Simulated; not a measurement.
# Zr_Zn in ZnO (P6_3mc), charge −1

How does the lattice of ZnO (P6_3mc) respond to Zr_Zn at charge −1, and which states lie at the filling edge? The model is a cell of 72 host atoms with 1 Zn taken out and 1 Zr put in.

Calculated with an electronic-structure code; plane-wave PAW DFT, r2SCAN; relaxation and single points of a defect supercell at fixed charge in a uniform background.

## 1. Set-up

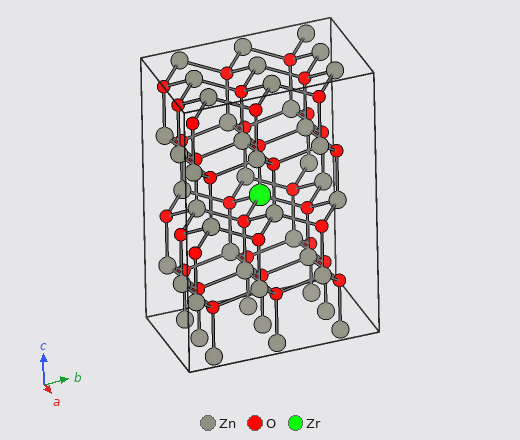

The cell as given, slightly off an axis (zinc grey, oxygen red, zirconium green). Some periodic images of atoms are drawn too.

The cell holds 72 atoms: 35 Zn, 36 O and 1 Zr. Cell: a = 9.705 Å, b = 9.705 Å, c = 10.424 Å, α = 90.0°, β = 90.0°, γ = 120.0°. It derives from ZnO (space group P6_3mc). Nearest the centre at fractional (0.444, 0.556, 0.500): Zr38 at 0.00 Å, O11 at 1.97 Å, O43 at 1.97 Å, O35 at 1.97 Å, O40 at 1.98 Å, Zn9 at 3.21 Å, Zn41 at 3.21 Å, Zn13 at 3.21 Å. The cell carries charge −1.

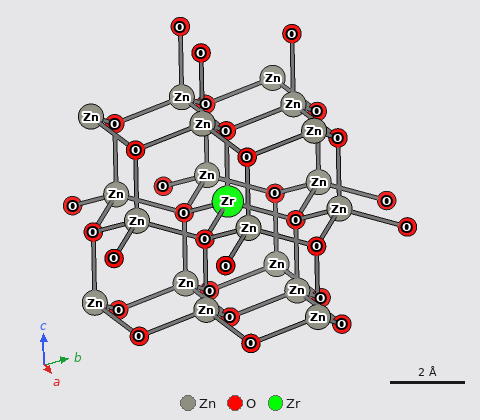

The atoms within 5 Å of the centre.

Coordinates:

```xyz
72
Lattice="9.7047 0.0000 0.0000 -4.8523 8.4045 0.0000 0.0000 0.0000 10.4244" Properties=species:S:1:pos:R:3 pbc="T T T"
Zn    1.6174    0.9338    2.6083
Zn    0.0000    1.8677    0.0022
O     1.6174    0.9338    4.5862
O     0.0000    1.8677    1.9801
Zn    1.6174    0.9338    7.8205
Zn    0.0000    1.8677    5.2144
O     1.6174    0.9338    9.7984
O     0.0000    1.8677    7.1923
Zn    0.0000    3.7353    2.6083
Zn   -1.6174    4.6692    0.0022
O     0.0000    3.7353    4.5862
O    -1.6174    4.6692    1.9801
Zn    0.0000    3.7353    7.8205
Zn   -1.6174    4.6692    5.2144
O     0.0000    3.7353    9.7984
O    -1.6174    4.6692    7.1923
Zn   -1.6174    6.5368    2.6083
Zn   -3.2349    7.4707    0.0022
O    -1.6174    6.5368    4.5862
O    -3.2349    7.4707    1.9801
Zn   -1.6174    6.5368    7.8205
Zn   -3.2349    7.4707    5.2144
O    -1.6174    6.5368    9.7984
O    -3.2349    7.4707    7.1923
Zn    4.8523    0.9338    2.6083
Zn    3.2349    1.8677    0.0022
O     4.8523    0.9338    4.5862
O     3.2349    1.8677    1.9801
Zn    4.8523    0.9338    7.8205
Zn    3.2349    1.8677    5.2144
O     4.8523    0.9338    9.7984
O     3.2349    1.8677    7.1923
Zn    3.2349    3.7353    2.6083
Zn    1.6174    4.6692    0.0022
O     3.2349    3.7353    4.5862
O     1.6174    4.6692    1.9801
Zn    3.2349    3.7353    7.8205
Zr    1.6174    4.6692    5.2144
O     3.2349    3.7353    9.7984
O     1.6174    4.6692    7.1923
Zn    1.6174    6.5368    2.6083
Zn    0.0000    7.4707    0.0022
O     1.6174    6.5368    4.5862
O     0.0000    7.4707    1.9801
Zn    1.6174    6.5368    7.8205
Zn    0.0000    7.4707    5.2144
O     1.6174    6.5368    9.7984
O     0.0000    7.4707    7.1923
Zn    8.0872    0.9338    2.6083
Zn    6.4698    1.8677    0.0022
O     8.0872    0.9338    4.5862
O     6.4698    1.8677    1.9801
Zn    8.0872    0.9338    7.8205
Zn    6.4698    1.8677    5.2144
O     8.0872    0.9338    9.7984
O     6.4698    1.8677    7.1923
Zn    6.4698    3.7353    2.6083
Zn    4.8523    4.6692    0.0022
O     6.4698    3.7353    4.5862
O     4.8523    4.6692    1.9801
Zn    6.4698    3.7353    7.8205
Zn    4.8523    4.6692    5.2144
O     6.4698    3.7353    9.7984
O     4.8523    4.6692    7.1923
Zn    4.8523    6.5368    2.6083
Zn    3.2349    7.4707    0.0022
O     4.8523    6.5368    4.5862
O     3.2349    7.4707    1.9801
Zn    4.8523    6.5368    7.8205
Zn    3.2349    7.4707    5.2144
O     4.8523    6.5368    9.7984
O     3.2349    7.4707    7.1923
```

Screening for the image-charge correction: ε∞ = (5.30, 5.30, 5.34), ε0 = (10.07, 10.07, 10.93), from a response run on this crystal (DFPT, PBEsol) at that run's own cell.

The cell's shortest repeat is 9.7 Å.

Spin is on, and the cell's moment is fixed at 1 μB.

## 2. Relaxing the atoms, r2SCAN

Each atom starts 0.05 Å or so off its site in a random direction: a symmetric start keeps its symmetry, and would miss off-centre moves and Jahn–Teller distortions. Forces are taken at one point at (¼, ¼, ¼). The cell holds 1 electron more than the neutral one, with a uniform background that keeps it neutral on the whole. The electron count is odd, so at least one spin is unpaired; this run locks the moment at 1 μB.

Input file qm1_M1.relax/input.yaml:

```yaml
crystal:
  lattice:
    - [3.23489549, 0.0, 0.0]
    - [-1.61744775, 2.80150168, 0.0]
    - [0.0, 0.0, 5.2122085]
  atoms:
    - { symbol: Zn, position: [0.66666667, 0.33333333, 0.50041752] }
    - { symbol: Zn, position: [0.33333333, 0.66666667, 0.00041752] }
    - { symbol: O, position: [0.66666667, 0.33333333, 0.87989248] }
    - { symbol: O, position: [0.33333333, 0.66666667, 0.37989248] }
  supercell: [3, 3, 2]
  defects: [{ substitution: { at: 37, symbol: Zr } }]
total_charge: -1
basis:
  ecutwfc: 500
  xc_grid: 2
hamiltonian:
  xc: r2scan
  pseudopotentials: { kind: paw, paw: { folder: soft_1 } }
kpoints:
  mp_grid: { grid: [1, 1, 1], shift: [0.25, 0.25, 0.25] }
magnetization:
  spin_polarized: true
  initial_magnetization: 1
  spin_locking: { lock_magnetization: hard }
scf:
  occupations: { method: fixed }
  max_iter: 100
output:
  forces: true
  charged_corrections: { epsilon: [5.3, 5.3, 5.34], static_epsilon: [10.07, 10.07, 10.93] }
relax:
  f_tol: 0.02
  max_steps: 80
  random_displacement: { amplitude: 0.05, seed: 210 }
checkpoint:
  write: "../qm1_M1.relax.run"
  compress: false
  write_wavefunctions: true
  write_every: 100000
```

On the command line:

```bash
$ dft run input.yaml --threads 4 --pin off --max-ram 15073MiB --backend cpu --events-out ev --progress --plain --runs-dir out
```

Numbers of over 12 decimals in the logs are rounded to 6 here.

Log:

```text
[... repeated set-up lines and file paths are left out, and long positions are rounded to six places ...]
Warning: This run holds its total moment fixed (magnetization.spin_locking.lock_magnetization: hard) and mixes its density by anderson or broyden (scf.mixing.algorithm, typed or taken by auto). [...]
Engine: dft, aarch64-unknown-linux-gnu
Pseudopotentials: kind: paw
Pseudopotential: Zn, paw, valence charge 12, recommended cutoff 500 eV (meta_gga), soft_1/Zn.paw
Pseudopotential: O, paw, valence charge 6, recommended cutoff 500 eV (meta_gga), soft_1/O.paw
Pseudopotential: Zr, paw, valence charge 12, recommended cutoff 500 eV (meta_gga), soft_1/Zr.paw
Functional definition: r2SCAN
  parameter k0 = 0.174
  parameter k1 = 0.065
  parameter a1 = 4.9479
  exchange = r2scan_x(k0 = k0, k1 = k1, a1 = a1)
  correlation = r2scan_c
Crystal: 72 atoms, lattice volume = 850.248 Å³
Basis set: ecut = 500 eV, 21561 PW (Γ), exchange–correlation on 144×144×160 points (8 copies of the dense FFT grid, shifted against one another)
Bands: 397, of which v1, the nominal top of the filled ones, is band 325 counted from 1 (324 counted from 0)
Symmetry: 1 space group operations
k-points: 1
Non-local potential: Zn, projectors of the file, l = 0: 2, l = 1: 2, l = 2: 3, l = 3: 1
Non-local potential: O, projectors of the file, l = 0: 2, l = 1: 2, l = 2: 1
Non-local potential: Zr, projectors of the file, l = 0: 3, l = 1: 2, l = 2: 2, l = 3: 1
PAW form: soft (Blöchl's): semilocal exchange-correlation on the pseudo side does not see the compensation charge
PAW frozen core: Zn, regenerated for the run's functional (the file was generated under x = pbe(κ = 0.804, μ = 0.219515), c = pbe(β = 0.066725))
PAW frozen core: O, regenerated for the run's functional (the file was generated under x = pbe(κ = 0.804, μ = 0.219515), c = pbe(β = 0.066725))
PAW frozen core: Zr, regenerated for the run's functional (the file was generated under x = pbe(κ = 0.804, μ = 0.219515), c = pbe(β = 0.066725))
PAW one-centre angular grid: Zn, 590 points (default); XC on 160 Gauss nodes
PAW one-centre angular grid: O, 302 points (default); XC on 160 Gauss nodes
PAW one-centre angular grid: Zr, 590 points (default); XC on 160 Gauss nodes
Initial density: superposition of atomic densities (chi_scale 0.1, normalization cell, long waves kept (reshape's long-wave potential 0.10 eV rms))
Starting moments: Σ|m| = 1 μB on 72 of 72 sites
Initial wavefunctions: pseudopotential atomic-orbital guess
Functional: x = r2scan, c = r2scan; τ floored in thin density (d = 2e-4 eV/Å³)
SCF iter   1: F=—  HF=-141090.622120 eV  |F-HF|=—  |Δ(HF+E_count)|=         —  Δρ=5.81e-2 (↑5.72e-2 ↓5.81e-2)  dr2=6.23e1  dr2_τ=4.88e-1  dr2_m=2.48e-1  M=1.000 μB ∫|m|=1.056 μB  β_m=1.20  ethr=3.10e-3  ⟨swp⟩=5.0  Hψ=2896  notcnv=0  defer=138
preconditioner: auto → Resta (q_TF=auto, 2.608 Å⁻¹)  ε∞=6.0  [insulator: Δε(μ)=0.081 eV  Ē_g=14.478 eV  n_scr=242 (ndim 8)  ℏωp=32.2 eV  f_vac=0.000  ε∞_Penn≈6.0]
spin=Collinear: Resta preconditioning applied to the charge; magnetization (m = ρ↑ − ρ↓) channel mixes plain (no charge-response kernel on spin).
SCF iter   2: F=—  HF=-141078.538102 eV  |F-HF|=—  |Δ(HF+E_count)|=    1.21e1  Δρ=3.08e-2 (↑3.08e-2 ↓3.05e-2)  dr2=2.08e1  dr2_τ=8.75e-2  dr2_m=4.12e-3  M=1.000 μB ∫|m|=1.137 μB  β_m=1.20  ethr=3.10e-3  ⟨swp⟩=2.0  Hψ=1525  notcnv=0  defer=138  κ⁻¹=1.0e0(r=1)
SCF iter   3: F=—  HF=-141076.854097 eV  |F-HF|=—  |Δ(HF+E_count)|=    1.68e0  Δρ=1.26e-2 (↑1.26e-2 ↓9.10e-3)  dr2=3.51e0  dr2_τ=5.72e-2  dr2_m=2.46e-1  M=1.000 μB ∫|m|=1.105 μB  β_m=1.20  ethr=3.10e-3  ⟨swp⟩=2.0  Hψ=1277  notcnv=0  defer=139  κ⁻¹=7.1e-2(r=2)
SCF iter   4: F=—  HF=-141076.984542 eV  |F-HF|=—  |Δ(HF+E_count)|=   1.30e-1  Δρ=8.12e-3 (↑8.12e-3 ↓7.31e-3)  dr2=2.26e0  dr2_τ=1.38e-2  dr2_m=1.51e-2  M=1.000 μB ∫|m|=1.068 μB  β_m=1.20  ethr=5.41e-4  ⟨swp⟩=2.0  Hψ=1525  notcnv=0  defer=141  κ⁻¹=1.1e-2(r=3)
SCF iter   5: F=—  HF=-141076.893356 eV  |F-HF|=—  |Δ(HF+E_count)|=   9.12e-2  Δρ=4.57e-3 (↑4.57e-3 ↓3.77e-3)  dr2=4.87e-1  dr2_τ=4.01e-3  dr2_m=1.58e-2  M=1.000 μB ∫|m|=1.089 μB  β_m=1.20  ethr=3.48e-4  ⟨swp⟩=2.5  Hψ=1314  notcnv=0  defer=141  κ⁻¹=4.2e-3(r=4)
SCF iter   6: F=—  HF=-141077.056933 eV  |F-HF|=—  |Δ(HF+E_count)|=   1.64e-1  Δρ=2.47e-3 (↑2.47e-3 ↓2.43e-3)  dr2=1.04e-1  dr2_τ=1.03e-3  dr2_m=1.67e-4  M=1.000 μB ∫|m|=1.095 μB  β_m=1.20  ethr=7.51e-5  ⟨swp⟩=4.0  Hψ=1320  notcnv=0  defer=141  κ⁻¹=8.9e-4(r=5)
SCF iter   7: F=—  HF=-141077.102180 eV  |F-HF|=—  |Δ(HF+E_count)|=   4.52e-2  Δρ=1.18e-3 (↑1.16e-3 ↓1.18e-3)  dr2=3.20e-2  dr2_τ=3.08e-4  dr2_m=3.10e-4  M=1.000 μB ∫|m|=1.095 μB  β_m=1.20  ethr=1.61e-5  ⟨swp⟩=2.5  Hψ=1532  notcnv=0  defer=141  κ⁻¹=3.1e-4(r=6)
SCF iter   8: F=—  HF=-141077.094208 eV  |F-HF|=—  |Δ(HF+E_count)|=   7.97e-3  Δρ=7.18e-4 (↑7.18e-4 ↓3.79e-4)  dr2=1.05e-2  dr2_τ=1.68e-4  dr2_m=8.86e-4  M=1.000 μB ∫|m|=1.101 μB  β_m=1.20  ethr=4.93e-6  ⟨swp⟩=2.0  Hψ=1316  notcnv=0  defer=141  κ⁻¹=5.3e-5(r=7)
SCF iter   9: F=—  HF=-141077.095094 eV  |F-HF|=—  |Δ(HF+E_count)|=   8.87e-4  Δρ=3.10e-4 (↑3.10e-4 ↓2.24e-4)  dr2=1.22e-3  dr2_τ=1.90e-5  dr2_m=8.25e-5  M=1.000 μB ∫|m|=1.096 μB  β_m=1.20  ethr=1.62e-6  ⟨swp⟩=2.0  Hψ=1316  notcnv=0  defer=141  κ⁻¹=1.2e-5(r=8)
SCF iter  10: F=—  HF=-141077.097584 eV  |F-HF|=—  |Δ(HF+E_count)|=   2.49e-3  Δρ=1.70e-4 (↑1.70e-4 ↓1.68e-4)  dr2=3.97e-4  dr2_τ=3.45e-6  dr2_m=1.74e-6  M=1.000 μB ∫|m|=1.093 μB  β_m=1.20  ethr=1.88e-7  ⟨swp⟩=2.0  Hψ=1443  notcnv=0  defer=140  κ⁻¹=2.7e-6(r=8)
SCF iter  11: F=—  HF=-141077.098216 eV  |F-HF|=—  |Δ(HF+E_count)|=   6.32e-4  Δρ=6.98e-5 (↑6.98e-5 ↓6.91e-5)  dr2=9.16e-5  dr2_τ=1.18e-6  dr2_m=1.07e-6  M=1.000 μB ∫|m|=1.092 μB  β_m=1.20  ethr=6.12e-8  ⟨swp⟩=2.0  Hψ=1312  notcnv=0  defer=141  κ⁻¹=1.7e-5(r=8)
SCF iter  12: F=—  HF=-141077.098308 eV  |F-HF|=—  |Δ(HF+E_count)|=   9.22e-5  Δρ=3.94e-5 (↑3.94e-5 ↓3.88e-5)  dr2=2.79e-5  dr2_τ=4.58e-7  dr2_m=1.66e-7  M=1.000 μB ∫|m|=1.093 μB  β_m=1.20  ethr=1.41e-8  ⟨swp⟩=2.0  Hψ=1312  notcnv=0  defer=141  κ⁻¹=7.4e-6(r=8)
SCF iter  13: F=—  HF=-141077.098318 eV  |F-HF|=—  |Δ(HF+E_count)|=   9.75e-6  Δρ=1.50e-5 (↑1.42e-5 ↓1.50e-5)  dr2=6.02e-6  dr2_τ=6.91e-8  dr2_m=8.22e-8  M=1.000 μB ∫|m|=1.093 μB  β_m=1.20  ethr=1.54e-9  ⟨swp⟩=3.5  Hψ=2101  notcnv=0  κ⁻¹=9.0e-6(r=8)
SCF iter  14: F=-141077.098317 eV  HF=-141077.098316 eV  |F-HF|=1.00e-6  |Δ(HF+E_count)|=   1.75e-6  Δρ=7.50e-6 (↑7.44e-6 ↓7.50e-6)  dr2=1.24e-6  dr2_τ=1.41e-8  dr2_m=8.67e-9  M=1.000 μB ∫|m|=1.092 μB  ethr=9.28e-10  ⟨swp⟩=3.0  Hψ=1777  notcnv=0
SCF 1 converged in 14 iterations: F = -141077.098317 eV  dr2 = 1.24e-6
[...]
relax step   4: F+E_penalty+E_count = -141078.64682552 eV  Δ(F+E_penalty+E_count) = -4.271e-2 eV  max|allowed force component| = 3.964e-1 eV/Å  Δτ_max = 0.0525 Å  (6 SCF iters, dr2 threshold 1.00e-4 eV, accepted)
relax step   5: F+E_penalty+E_count = -141078.64480625 eV  Δ(F+E_penalty+E_count) = +2.019e-3 eV  max|allowed force component| = 1.488e-1 eV/Å  Δτ_max = 0.0451 Å  (8 SCF iters, dr2 threshold 2.16e-5 eV, rejected (line search))
relax step   6: F+E_penalty+E_count = -141078.65732169 eV  Δ(F+E_penalty+E_count) = -1.050e-2 eV  max|allowed force component| = 8.181e-2 eV/Å  Δτ_max = 0.0225 Å  (10 SCF iters, accepted)
relax step   7: F+E_penalty+E_count = -141078.65846492 eV  Δ(F+E_penalty+E_count) = -1.143e-3 eV  max|allowed force component| = 1.558e-2 eV/Å  Δτ_max = 0.0115 Å  (8 SCF iters, dr2 threshold 4.18e-7 eV, accepted)
iter 1 solved again at ethr=1.28e-11 eV; its pass at ethr=3.10e-3 eV (dr2=8.28e-8 eV) is discarded
SCF iter   1: F=—  HF=-141078.658465 eV  |F-HF|=—  |Δ(HF+E_count)|=         —  Δρ=1.93e-6 (↑1.88e-6 ↓1.93e-6)  dr2=8.28e-8  dr2_τ=6.90e-10  dr2_m=3.62e-10  M=1.000 μB ∫|m|=1.091 μB  β_m=1.20  ethr=1.28e-11  ⟨swp⟩=1.0  Hψ=2016  notcnv=0  defer=132
SCF iter   2: F=-141078.658465 eV  HF=-141078.658465 eV  |F-HF|=2.11e-8  |Δ(HF+E_count)|=   2.51e-8  Δρ=1.37e-6 (↑1.37e-6 ↓1.37e-6)  dr2=4.67e-8  dr2_τ=3.67e-10  dr2_m=2.66e-11  M=1.000 μB ∫|m|=1.091 μB  ethr=1.28e-11  ⟨swp⟩=2.5  Hψ=1452  notcnv=0
SCF 8 converged in 2 iterations: F = -141078.658465 eV  dr2 = 4.67e-8
relax step   8: F+E_penalty+E_count = -141078.65846493 eV  Δ(F+E_penalty+E_count) = -1.251e-8 eV  max|allowed force component| = 1.559e-2 eV/Å  Δτ_max = 0.0000 Å  (2 SCF iters, accepted)
NSCF: frozen V_eff on 1 k-points
the band table was solved once a step of the walk had ended and its energy, with any forces and stress, was formed, with the checks that follow a solve (3084 applications of the Hamiltonian). They found nothing against the state; [...]
iter 1 solved again at ethr=7.18e-12 eV; its pass at ethr=3.10e-3 eV (dr2=4.66e-8 eV) is discarded
SCF iter   1: F=—  HF=-141078.658465 eV  |F-HF|=—  |Δ(HF+E_count)|=         —  Δρ=1.37e-6 (↑1.37e-6 ↓1.37e-6)  dr2=4.65e-8  dr2_τ=3.67e-10  dr2_m=2.66e-11  M=1.000 μB ∫|m|=1.091 μB  β_m=1.20  ethr=7.18e-12  ⟨swp⟩=1.0  Hψ=2206  notcnv=0
SCF iter   2: F=-141078.658465 eV  HF=-141078.658465 eV  |F-HF|=1.26e-8  |Δ(HF+E_count)|=   1.47e-8  Δρ=1.01e-6 (↑1.01e-6 ↓1.01e-6)  dr2=2.76e-8  dr2_τ=2.03e-10  dr2_m=3.48e-12  M=1.000 μB ∫|m|=1.091 μB  ethr=7.17e-12  ⟨swp⟩=2.0  Hψ=1451  notcnv=0
SCF 9 converged in 2 iterations: F = -141078.658465 eV  dr2 = 2.76e-8
NSCF: frozen V_eff on 1 k-points
the band table was solved once a step of the walk had ended and its energy, with any forces and stress, was formed, with the checks that follow a solve (2224 applications of the Hamiltonian). They found nothing against the state; [...]
SCF converged after 2 iterations
Stability not checked: this state was not tested for a lower state beside it, because the mixer in use, unlike msr1, does not test its closes by its own steps (another_mixer; see scf.mixing.algorithm and scf.lower_state_search)
Magnetization: 1.0000 μB (325.0000 up, 324.0000 down)
Absolute magnetization: 1.1059 μB (∫|ρ↑−ρ↓|, with the PAW one-centre terms)
Spin contamination: 0.0006 ħ² per cell (⟨S²⟩ above its minimum at these occupations)
Per-site moments (μB) at R_I (Å): [(0.000934642, 0.808286), (0.00217498, 0.810608), (0.011699, 0.803726), [... 69 left out ...]
Free energy (F): -141078.658465 eV
Harris-Foulkes:  -141078.658465 eV  (|F-HF|=1.26e-8)
Internal energy: -141078.658465 eV  (E = F + TS)
E sigma→0 (E₀):  -141078.658465 eV
Fermi energy:    10.486322 (↑ 10.486322, ↓ 9.727543) eV
--- Per-component energies (eV) ---
  E_band       = 790.736215
  E_kinetic    = 11545.073223
  E_local      = -78716.873810  (includes V_loc(G=0)·N_el)
  E_nonlocal   = 31049.844774
  E_hartree    = 29678.384567
  E_xc         = -5142.391046
  E_vxc        = -5663.414793  (∫ρ·V_xc dr)
  E_paw        = -76064.427967  (= ΣΔE_a)
  E_vpaw       = -17114.635683  (= ΣTr[D̂ρ^β])
  E_aug_tail   = 0.011607  (compensation charges beyond the density's cutoff)
  E_vtau       = 333.962635  (kinetic-family band-sum trace: ∫τ·v_τ [+ j·A + Jᵃ·Aᵃ] dr)
  E_ewald      = -53420.573599
  E_core_change = -7.706213  (= ΣΔE_core)
  E_smearing   = -0.000000  (= −TS)
  E_closure    = 0.000000  (closes the sum)
  E_deformation_potential = -14.458458  (in the stress; not in F)
  Σ components = -141078.658465   (vs F -141078.658465, Δ=0.00e0)
--- Forces (eV/Å), atoms counted from 1 ---
  atom   1  Zn    -0.00127063     0.00138165    -0.00251728
  atom   2  Zn    -0.00057121    -0.00312226    -0.00050755
  [... 6 atoms left out ...]
  atom   9  Zn    -0.00491705    -0.00311175    -0.00356846
  [... 1 atom left out ...]
  atom  11  O     -0.00536951    -0.00259337     0.00272380
  [... 1 atom left out ...]
  atom  13  Zn     0.01295675     0.00549586    -0.00750957
  [... 19 atoms left out ...]
  atom  33  Zn     0.00231946    -0.00204286    -0.00088097
  [... 1 atom left out ...]
  atom  35  O      0.00639712    -0.00639333    -0.00267358
  [... 2 atoms left out ...]
  atom  38  Zr    -0.00385768    -0.00237900     0.00953978
  [... 1 atom left out ...]
  atom  40  O     -0.00056644    -0.00194713     0.00370271
  atom  41  Zn    -0.00086588     0.00262321    -0.00130586
  [... 1 atom left out ...]
  atom  43  O     -0.00224521     0.01443951    -0.00293511
  [... 1 atom left out ...]
  atom  45  Zn     0.00084720    -0.01025468    -0.00425880
  [... 27 atoms left out ...]
  max |Σ_I F_I| component: 8.58e-3 eV/Å
--- Charged-cell corrections in eV (Makov–Payne, q = -1.000 e, ε = [10.070, 10.070, 10.930]) ---
  F (periodic)     = -141078.658465  (uncorrected; the corrections below are reported, never added to it)
  E_corr1          = +0.209311  (monopole, q²α_M/2ε̄L, of the cell on which ε is isotropic)
  F Makov-Payne    = -141078.449154  (F + E_corr1; no measured alignment; for a localised charge, not one spread in a band: unchecked)
  no potential alignment in this run, which stands beside a crystal: run the host's input off dft write-host-input, and read the two finished runs by dft place-levels (neither reads a slab, a wire or a sheet, whose cell leaves a vacuum)
--- Band table (eV) ---
  k-point 0 ↑: bands = ["-42.9201", "-20.6590", "-20.6562", "-20.5665", [... 389 left out ...] "17.5997", "17.7099", "17.8289", "17.9708"]
  k-point 0 ↓: bands = ["-42.9103", "-20.6505", "-20.6462", "-20.5488", [... 389 left out ...] "17.6326", "17.7432", "17.8604", "18.0069"]
--- Relaxed structure (8 steps of the walk, 7 accepted, 0 SCFs on fresh bases) ---
  F+E_penalty+E_count = -141078.65846493 eV   max|allowed force component| = 1.559e-2 eV/Å
  atoms:
    - { symbol: Zn, position: [0.220961, 0.109985, 0.248375] }
    - { symbol: Zn, position: [0.110577, 0.219954, -0.002792] }
    [... 6 atoms left out ...]
    - { symbol: Zn, position: [0.211673, 0.438876, 0.238594] }
    [... 1 atom left out ...]
    - { symbol: O, position: [0.215659, 0.441443, 0.438069] }
    [... 1 atom left out ...]
    - { symbol: Zn, position: [0.217175, 0.441796, 0.756402] }
    [... 19 atoms left out ...]
    - { symbol: Zn, position: [0.560239, 0.439845, 0.239492] }
    [... 1 atom left out ...]
    - { symbol: O, position: [0.558709, 0.440394, 0.440021] }
    [... 2 atoms left out ...]
    - { symbol: Zr, position: [0.443540, 0.554398, 0.484927] }
    [... 1 atom left out ...]
    - { symbol: O, position: [0.444563, 0.555473, 0.676148] }
    - { symbol: Zn, position: [0.560451, 0.787079, 0.239886] }
    [... 1 atom left out ...]
    - { symbol: O, position: [0.556943, 0.782921, 0.439431] }
    [... 1 atom left out ...]
    - { symbol: Zn, position: [0.556936, 0.781761, 0.755743] }
    [... 27 atoms left out ...]
```

The job ended after 11 min (4 threads of Arm Neoverse V1, shared host; peak memory 5.2 GiB).

(Part 1 of 2 ends here.)

[Logs are printed without paths, hosts, clocks, repeated set-up lines and the standing remarks that a program may print on its own settings, such as how far it seeks lower states.]

[Hosts, paths, dates, database ids (printed as entryN), source tags and the programs' standing remarks are cut or masked in the printed files.]

[A defect's name tells the site on which it was built; relaxed atoms can leave that site.]

[For some hosts the program warned that the k-mesh of the response run may be too coarse for force constants and the static dielectric constant; such warnings are not shown here.]
